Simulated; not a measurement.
**SiO$_{2}$: field-gradient calculation**

The run: field-gradient calculation of SiO$_{2}$ (P3₁21, 9 atoms in the cell). Method and program: DFT, PBE, plane-wave PAW, default files, scalar-relativistic, frozen cores, no spin polarisation.

The structure derives from an entry of the Crystallography Open Database. Figures and captions count atoms from 1; the log counts them from 0 in places.

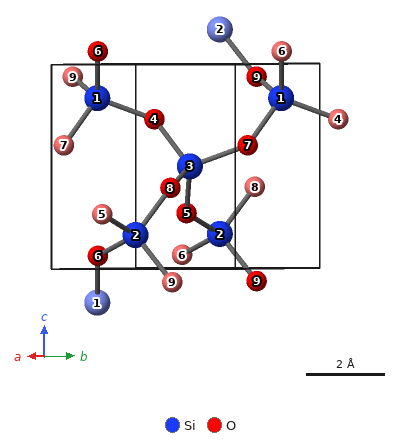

Figure 1. The structure (ball-and-stick view of the cell of the calculation, seen at an oblique angle; neighbours outside the cell are drawn fainter; atoms are numbered from 1 in the order of the input).

### Input file
```yaml
crystal:
  lattice:
    - [4.775, 0.0, 0.0]
    - [-2.3875, 4.1352713031, 0.0]
    - [0.0, 0.0, 5.3046]
  atoms:
    - { symbol: Si, position: [0.457, 0.0, 0.8333333333] }
    - { symbol: Si, position: [0.0, 0.457, 0.1666666667] }
    - { symbol: Si, position: [0.543, 0.543, 0.5] }
    - { symbol: O, position: [0.408, 0.2881, 0.7300335] }
    - { symbol: O, position: [0.2881, 0.408, 0.2699665] }
    - { symbol: O, position: [0.7119, 0.1199, 0.0633668333] }
    - { symbol: O, position: [0.592, 0.8801, 0.6032998333] }
    - { symbol: O, position: [0.8801, 0.592, 0.3967001667] }
    - { symbol: O, position: [0.1199, 0.7119, 0.9366331667] }
kpoints:
  mp_grid: { grid: [7, 7, 5] }
scf:
  occupations: { method: fermi_dirac, width: 0.01 }
hamiltonian:
  xc: pbe
  pseudopotentials: { kind: paw, frozen_core: stored }
output:
  forces: true
  stress: true
  populations: true
  efg: { quadrupole_moments_barn: { O: -0.02558 } }
  write_density: true
  write_potential: true
  elf: true
  volumetric_format: npy
```

Hardware: 2 threads of Arm Neoverse N1, 54 GiB of memory available, shared host.

Run as:
```bash
dft run input.yaml --threads 2 --pin off --max-ram 4096MiB --backend cpu --events-out ev --progress --plain --runs-dir out
```

### Output
```
Engine: dft, aarch64-unknown-linux-gnu
Pseudopotentials: kind: paw
Pseudopotential: Si, paw, valence charge 4, recommended cutoff 420 eV (normal), Si.paw
Pseudopotential: O, paw, valence charge 6, recommended cutoff 420 eV (normal), O.paw
Functional definition: PBE
  parameter kappa = 0.804
  parameter beta = 0.06672455060314922
  exchange = pbe_x(kappa = kappa, mu = beta*pi^2/3)
  correlation = pbe_c(beta = beta)
Crystal: 9 atoms, lattice volume = 104.744 Å³
Basis set: ecut = 420 eV, 2003 PW (Γ), exchange–correlation on 64×64×72 points (8 copies of the dense FFT grid, shifted against one another)
Bands: 33, of which v1, the nominal top of the filled ones, is band 24 counted from 1 (23 counted from 0)
Symmetry: 6 space group operations
Space group: P3121 (ITA 152), of the structure as read, at distance tolerance 4.7e-5 Å
k-points: 32 of 245 (time reversal used)
Non-local potential: Si, projectors of the file, l = 0: 2, l = 1: 2, l = 2: 2
Non-local potential: O, projectors of the file, l = 0: 2, l = 1: 2, l = 2: 1
PAW form: soft (Blöchl's): semilocal exchange-correlation on the pseudo side does not see the compensation charge
PAW one-centre angular grid: Si, 110 points (default); XC on 64 Gauss nodes
PAW one-centre angular grid: O, 110 points (default); XC on 64 Gauss nodes
Initial density: superposition of atomic densities (neutral atoms: chi_scale 0, normalization atom), corrected by the library's trained network
Initial wavefunctions: pseudopotential atomic-orbital guess
Functional: x = pbe(κ = 0.804, μ = 0.2195149727645171), c = pbe(β = 0.06672455060314922)
SCF iter   1: F=—  HF=-5321.904433 eV  |F-HF|=—  |Δ(HF+E_count)|=         —  Δρ=1.17e-3  dr2=4.60e-4  ethr=1.77e-3  ⟨swp⟩=6.9  Hψ=5504  notcnv=0
preconditioner: auto → Resta (q_TF=auto, 2.396 Å⁻¹)  ε∞=3.1  [insulator: Δε(μ)=6.246 eV  Ē_g=17.231 eV  σ=0.010 eV  W_gap=1.00  n_scr=22 (ndim 8)  ℏωp=25.1 eV  f_vac=0.072  D(μ)=0.00/eV (n_scr^D=0)  ε∞_Penn≈3.1]
SCF iter   2: F=—  HF=-5321.907757 eV  |F-HF|=—  |Δ(HF+E_count)|=   3.32e-3  Δρ=6.05e-4  dr2=1.06e-4  ethr=9.59e-7  ⟨swp⟩=3.0  Hψ=2780  notcnv=0  defer=98
SCF iter   3: F=—  HF=-5321.908277 eV  |F-HF|=—  |Δ(HF+E_count)|=   5.20e-4  Δρ=2.32e-4  dr2=1.92e-5  ethr=2.21e-7  ⟨swp⟩=2.0  Hψ=1805  notcnv=0  defer=98
SCF iter   4: F=—  HF=-5321.908387 eV  |F-HF|=—  |Δ(HF+E_count)|=   1.10e-4  Δρ=5.21e-5  dr2=1.88e-6  ethr=4.01e-8  ⟨swp⟩=2.0  Hψ=1732  notcnv=0  defer=98
SCF iter   5: F=—  HF=-5321.908390 eV  |F-HF|=—  |Δ(HF+E_count)|=   2.34e-6  Δρ=2.25e-5  dr2=3.47e-7  ethr=3.91e-9  ⟨swp⟩=2.0  Hψ=1534  notcnv=0  defer=98
SCF iter   6: F=-5321.908390 eV  HF=-5321.908390 eV  |F-HF|=1.11e-8  |Δ(HF+E_count)|=   7.23e-7  Δρ=2.58e-6  dr2=5.92e-9  ethr=2.08e-10  ⟨swp⟩=15.5  Hψ=8276  notcnv=0
SCF 1 converged in 6 iterations: F = -5321.908390 eV  dr2 = 5.92e-9
  greatest PAW one-centre occupation: 0.865 electrons in one spin orbital (limit 2), on the O atom at site 8 (counted from 0), in its partial waves of l = 0
```

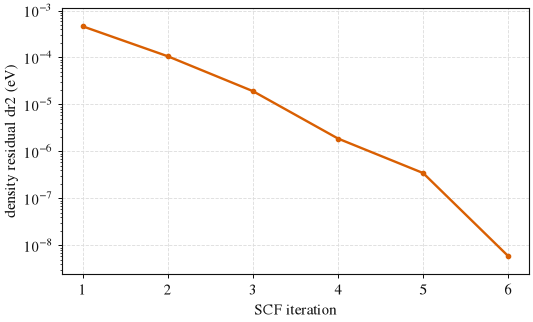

Figure 2. Convergence of the self-consistent field: density residual dr2 against the SCF iteration. The residual falls at every step.

```
SCF converged after 6 iterations
Free energy (F): -5321.908390 eV
Harris-Foulkes:  -5321.908390 eV  (|F-HF|=1.11e-8)
Internal energy: -5321.908390 eV  (E = F + TS)
E sigma→0 (E₀):  -5321.908390 eV
Fermi energy:    6.425302 eV
--- Per-component energies (eV) ---
  E_band       = -167.664313
  E_kinetic    = 1213.729958
  E_local      = -2768.682925  (includes V_loc(G=0)·N_el)
  E_nonlocal   = 362.299038
  E_hartree    = 984.808301
  E_xc         = -614.965895
  E_vxc        = -714.133544  (∫ρ·V_xc dr)
  E_paw        = -2494.411678  (= ΣΔE_a)
  E_vpaw       = -230.509849  (= ΣTr[D̂ρ^β])
  E_aug_tail   = 0.015661  (compensation charges beyond the density's cutoff)
  E_ewald      = -2004.700850
  E_smearing   = -0.000000  (= −TS)
  E_closure    = -0.000000  (closes the sum)
  Σ components = -5321.908390   (vs F -5321.908390, Δ=0.00e0)
--- Forces (eV/Å), atoms counted from 1 ---
  atom   1  Si     0.13708370     0.00000000     0.00000000
  atom   2  Si    -0.06854185     0.11871797     0.00000000
  atom   3  Si    -0.06854185    -0.11871797    -0.00000000
  atom   4  O     -0.39544217     0.06538153     0.14785789
  atom   5  O      0.25434315    -0.30977220    -0.14785789
  atom   6  O      0.14109902    -0.37515373     0.14785789
  atom   7  O      0.14109902     0.37515373    -0.14785789
  atom   8  O      0.25434315     0.30977220     0.14785789
  atom   9  O     -0.39544217    -0.06538153    -0.14785789
  max |Σ_I F_I| component: 8.33e-17 eV/Å
--- Stress (GPa, compression-positive) ---
       11.029086       0.000000      -0.000000
        0.000000      11.029086       0.000000
       -0.000000       0.000000      10.647123
  P = ⅓ Tr σ = 10.9018 GPa (109.018 kbar)
--- PAW observables at the nuclei: V_zz in 10²¹ V/m², potentials from the cell's mean, atoms counted from 1 ---
  atom   1  Si V_zz =    -0.750654   η = 0.7203   by run symmetry: allowed
            electrostatic potential = -1356.135608 V   contact ρ = none
  atom   2  Si V_zz =    -0.750654   η = 0.7203   by run symmetry: allowed
            electrostatic potential = -1356.135608 V   contact ρ = none
  atom   3  Si V_zz =    -0.750654   η = 0.7203   by run symmetry: allowed
            electrostatic potential = -1356.135608 V   contact ρ = none
  atom   4  O  V_zz =    +8.863917   η = 0.2778   by run symmetry: allowed   C_q = -5.4825 MHz
            electrostatic potential = -620.290697 V   contact ρ = none
  atom   5  O  V_zz =    +8.863917   η = 0.2778   by run symmetry: allowed   C_q = -5.4825 MHz
            electrostatic potential = -620.290697 V   contact ρ = none
  atom   6  O  V_zz =    +8.863917   η = 0.2778   by run symmetry: allowed   C_q = -5.4825 MHz
            electrostatic potential = -620.290697 V   contact ρ = none
  atom   7  O  V_zz =    +8.863917   η = 0.2778   by run symmetry: allowed   C_q = -5.4825 MHz
            electrostatic potential = -620.290697 V   contact ρ = none
  atom   8  O  V_zz =    +8.863917   η = 0.2778   by run symmetry: allowed   C_q = -5.4825 MHz
            electrostatic potential = -620.290697 V   contact ρ = none
  atom   9  O  V_zz =    +8.863917   η = 0.2778   by run symmetry: allowed   C_q = -5.4825 MHz
            electrostatic potential = -620.290697 V   contact ρ = none
--- Band table (eV; the first three rows and the last of 32) ---
  k-point 0: bands = ["-16.2398", "-14.6103", "-14.6103", "-13.9161", "-13.9161", "-13.8708", "-4.7195", "-4.7195", "-2.1657", "-1.9573", "-1.8452", "-1.8452", "0.2342", "0.2342", "0.6883", "0.8578", "1.9068", "1.9068", "2.0549", "2.2415", "2.2439", "2.2439", "3.0726", "3.0726", "9.5360", "12.7277", "12.7277", "13.7087", "13.7087", "14.6653", "15.3712", "15.6479", "15.6479"]
  k-point 1: bands = ["-16.1537", "-15.0710", "-14.2313", "-13.9250", "-13.8952", "-13.8783", "-5.3442", "-3.9412", "-2.3041", "-2.0437", "-1.9895", "-1.5888", "0.1126", "0.4700", "0.6978", "1.0334", "1.7770", "1.7940", "1.8954", "2.0081", "2.2063", "2.3734", "3.1065", "3.1747", "9.9556", "12.4929", "12.8958", "13.1663", "13.9871", "14.3689", "15.1514", "15.3153", "15.7316"]
  k-point 2: bands = ["-15.9058", "-15.5272", "-14.0155", "-13.9165", "-13.8969", "-13.8781", "-5.6899", "-3.1828", "-2.6213", "-2.1521", "-2.1174", "-1.3699", "0.3143", "0.5536", "0.6858", "1.2258", "1.4458", "1.5251", "1.7674", "1.9220", "2.0542", "2.7042", "3.0538", "3.2145", "10.9787", "12.1588", "12.7084", "12.7672", "13.4993", "14.3870", "15.0194", "15.2404", "15.4592"]
  k-point 31: bands = ["-15.5536", "-15.0967", "-14.7450", "-14.0618", "-14.0101", "-13.9661", "-4.5400", "-3.8730", "-3.0610", "-1.8604", "-1.6256", "-1.5666", "-0.0380", "0.3069", "0.6123", "1.1839", "1.4430", "1.4933", "2.1552", "2.2964", "2.3429", "2.6015", "2.7573", "2.9249", "12.5196", "13.0564", "13.1978", "13.4376", "13.7139", "14.0509", "14.4909", "14.8142", "15.1124"]
--- Löwdin populations: 9 sites ---
  site symbol       q [e]
     0     Si      2.2061
     1     Si      2.2061
     2     Si      2.2061
     3      O      6.7880
     4      O      6.7880
     5      O      6.7880
     6      O      6.7880
     7      O      6.7880
     8      O      6.7880
  spilling = 0.013616 (of n_electrons = 48.000000)
```

### File populations.tsv
```
# site	symbol	l	j	q
# orbitals = lowdin
# n_electrons = 48.000000
# spilling = 0.013616
0	Si	0_3S	-	0.685658
0	Si	1_3P	-	1.520451
1	Si	0_3S	-	0.685658
1	Si	1_3P	-	1.520451
2	Si	0_3S	-	0.685658
2	Si	1_3P	-	1.520451
3	O	0_2S	-	1.602273
3	O	1_2P	-	5.185741
4	O	0_2S	-	1.602273
4	O	1_2P	-	5.185741
5	O	0_2S	-	1.602273
5	O	1_2P	-	5.185741
6	O	0_2S	-	1.602273
6	O	1_2P	-	5.185741
7	O	0_2S	-	1.602273
7	O	1_2P	-	5.185741
8	O	0_2S	-	1.602273
8	O	1_2P	-	5.185741
```

### File rho_z.tsv
```
# z_ang	rho[e/angstrom^3]
# format = dft-planar-average/11
# lattice	4.775000000	0.000000000	0.000000000
# lattice	-2.387500000	4.135271303	0.000000000
# lattice	0.000000000	0.000000000	5.304600000
# sites	9
# site	14	2.182175000	0.000000000	4.420500000
# site	14	-1.091087500	1.889818986	0.884100000
# site	14	1.296412500	2.245452318	2.652300000
# site	8	1.260361250	1.191371662	3.872535704
# site	8	0.401577500	1.687190692	1.432064296
# site	8	3.113061250	0.495819029	0.336135704
# site	8	0.725561250	3.639452274	3.200264296
# site	8	2.789077500	2.448080611	2.104335704
# site	8	-1.127138750	2.943899641	4.968464296
0.000000	5.452262e-1
0.147350	5.413547e-1
0.294700	5.252565e-1
0.442050	4.845535e-1
0.589400	4.175676e-1
0.736750	3.488695e-1
0.884100	3.186809e-1
1.031450	3.488695e-1
1.178800	4.175676e-1
1.326150	4.845535e-1
1.473500	5.252565e-1
1.620850	5.413547e-1
1.768200	5.452262e-1
1.915550	5.413547e-1
2.062900	5.252565e-1
2.210250	4.845535e-1
2.357600	4.175676e-1
2.504950	3.488695e-1
2.652300	3.186809e-1
2.799650	3.488695e-1
2.947000	4.175676e-1
3.094350	4.845535e-1
3.241700	5.252565e-1
3.389050	5.413547e-1
3.536400	5.452262e-1
3.683750	5.413547e-1
3.831100	5.252565e-1
3.978450	4.845535e-1
4.125800	4.175676e-1
4.273150	3.488695e-1
4.420500	3.186809e-1
4.567850	3.488695e-1
4.715200	4.175676e-1
4.862550	4.845535e-1
5.009900	5.252565e-1
5.157250	5.413547e-1
```

### File v_z.tsv
```
# z_ang	v_es[eV]	v_tot[eV]
# format = dft-planar-average/11
# xc	pbe
# density_cutoff_ev	1680
# datasets	Si=:simpson_from_first_knot:soft	O=:simpson_from_first_knot:soft
# lattice	4.775000000	0.000000000	0.000000000
# lattice	-2.387500000	4.135271303	0.000000000
# lattice	0.000000000	0.000000000	5.304600000
# sites	9
# site	14	2.182175000	0.000000000	4.420500000
# site	14	-1.091087500	1.889818986	0.884100000
# site	14	1.296412500	2.245452318	2.652300000
# site	8	1.260361250	1.191371662	3.872535704
# site	8	0.401577500	1.687190692	1.432064296
# site	8	3.113061250	0.495819029	0.336135704
# site	8	0.725561250	3.639452274	3.200264296
# site	8	2.789077500	2.448080611	2.104335704
# site	8	-1.127138750	2.943899641	4.968464296
0.000000	2.858842e0	-6.754408e0
0.147350	2.727448e0	-6.865378e0
0.294700	2.434022e0	-7.103770e0
0.442050	1.903043e0	-7.633418e0
0.589400	1.484183e0	-8.096510e0
0.736750	1.395025e0	-8.211047e0
0.884100	1.329479e0	-8.291018e0
1.031450	1.395025e0	-8.211047e0
1.178800	1.484183e0	-8.096510e0
1.326150	1.903043e0	-7.633418e0
1.473500	2.434022e0	-7.103770e0
1.620850	2.727448e0	-6.865378e0
1.768200	2.858842e0	-6.754408e0
1.915550	2.727448e0	-6.865378e0
2.062900	2.434022e0	-7.103770e0
2.210250	1.903043e0	-7.633418e0
2.357600	1.484183e0	-8.096510e0
2.504950	1.395025e0	-8.211047e0
2.652300	1.329479e0	-8.291018e0
2.799650	1.395025e0	-8.211047e0
2.947000	1.484183e0	-8.096510e0
3.094350	1.903043e0	-7.633418e0
3.241700	2.434022e0	-7.103770e0
3.389050	2.727448e0	-6.865378e0
3.536400	2.858842e0	-6.754408e0
3.683750	2.727448e0	-6.865378e0
3.831100	2.434022e0	-7.103770e0
3.978450	1.903043e0	-7.633418e0
4.125800	1.484183e0	-8.096510e0
4.273150	1.395025e0	-8.211047e0
4.420500	1.329479e0	-8.291018e0
4.567850	1.395025e0	-8.211047e0
4.715200	1.484183e0	-8.096510e0
4.862550	1.903043e0	-7.633418e0
5.009900	2.434022e0	-7.103770e0
5.157250	2.727448e0	-6.865378e0
```

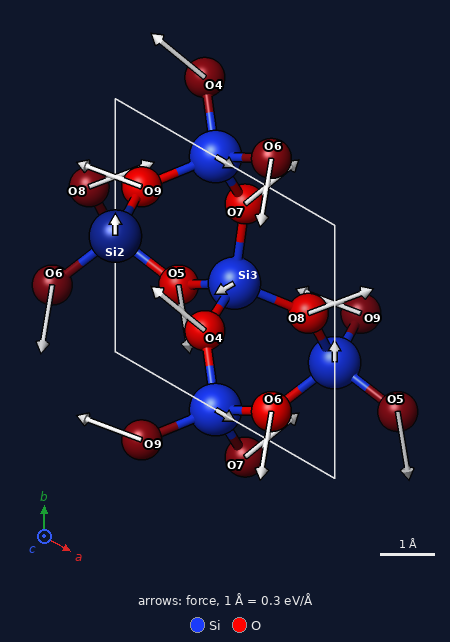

Figure 3. Forces on the atoms as white arrows (ball-and-stick view of the cell of the calculation, along the c axis; neighbours outside the cell are drawn fainter; atoms are numbered from 1 in the order of the input). The largest act on all 6 O atoms (0.43 eV/Å); all 3 Si atoms (0.14 eV/Å). The geometry is not a stationary point of this energy.

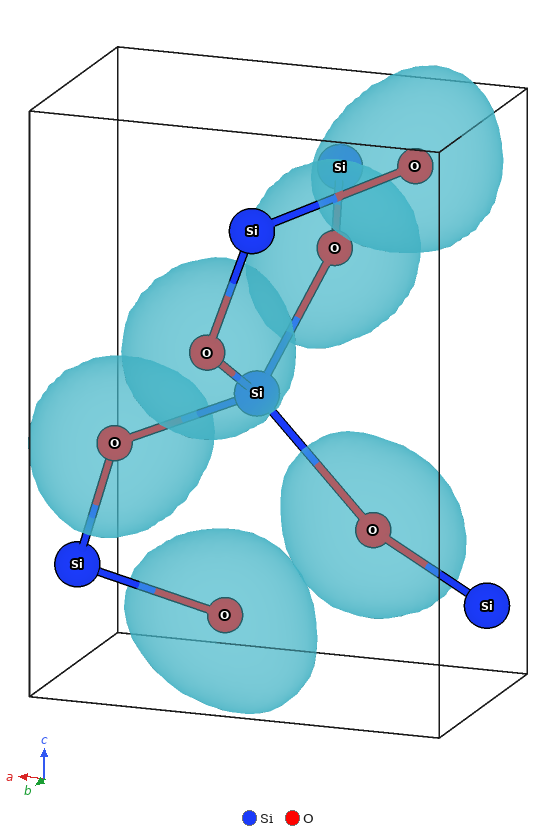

Figure 4. Isosurface of the valence electron density at 0.8 e/Å³ (cyan), seen at an oblique angle. Sticks mark near contacts. The outline is the cell set on symmetry axes. At this value the density breaks into separate islands; it holds about 65 % of the electrons treated as valence. On the grid the lowest density along these lines, outside the cores, is 1.1 e/Å³ (Si–O, 1.60 Å). The fields are those of the smooth PAW valence density.

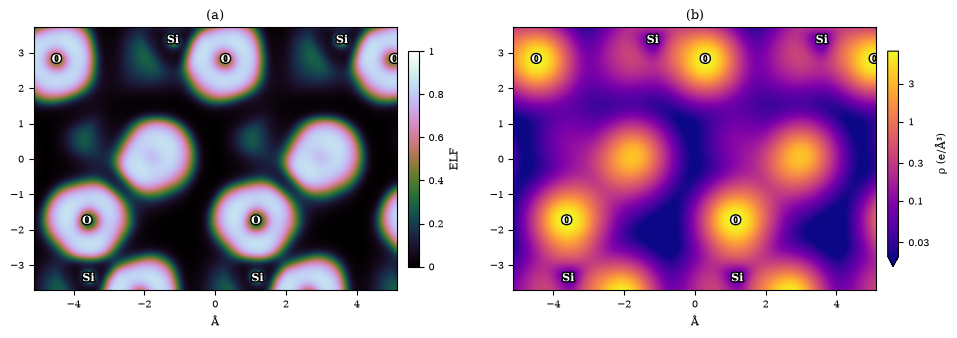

Figure 5. (a) electron localisation function; (b) valence charge density (pseudo) on the (011) plane of the conventional cell. Si–O (1.61 Å): the density is about 1.3 e/Å³ at the midpoint; the ELF peaks at about 0.85 between the atoms (a polar covalent bond). Away from the nuclei the density in this plane falls to 0.01 e/Å³ at its lowest.

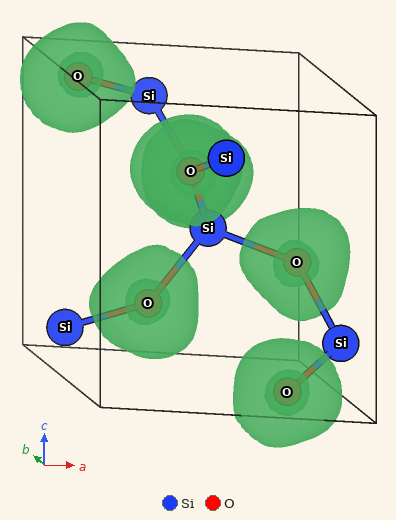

Figure 6. Isosurface of the ELF at 0.7 (green), seen slightly off an axis. Core shells and regions of very low density are left out. Sticks mark near contacts. The outline is the cell set on symmetry axes.

### Results in brief

- outcome: converged
- space group (tolerance 0.01 Å): P3₁21 (152)
- electrons treated: 48
- free energy: −5321.9084 eV
- Fermi energy: 6.425 eV
- gap on the k-point mesh: 6.24 eV
- pressure: 10.90 GPa
- field gradient V_zz (10²¹ V/m²): Si −0.75, Si −0.75, Si −0.75, O 8.86, O 8.86, O 8.86, O 8.86, O 8.86 (the first 8 of 9 sites)
- largest force (length of the vector), held atoms and coordinates included: 0.427 eV/Å
- wall time: 15 s (CPU time 28 s)
- peak memory: 0.37 GiB

The cell is under a pressure of 10.9 GPa at this level, so it is not at its equilibrium volume.
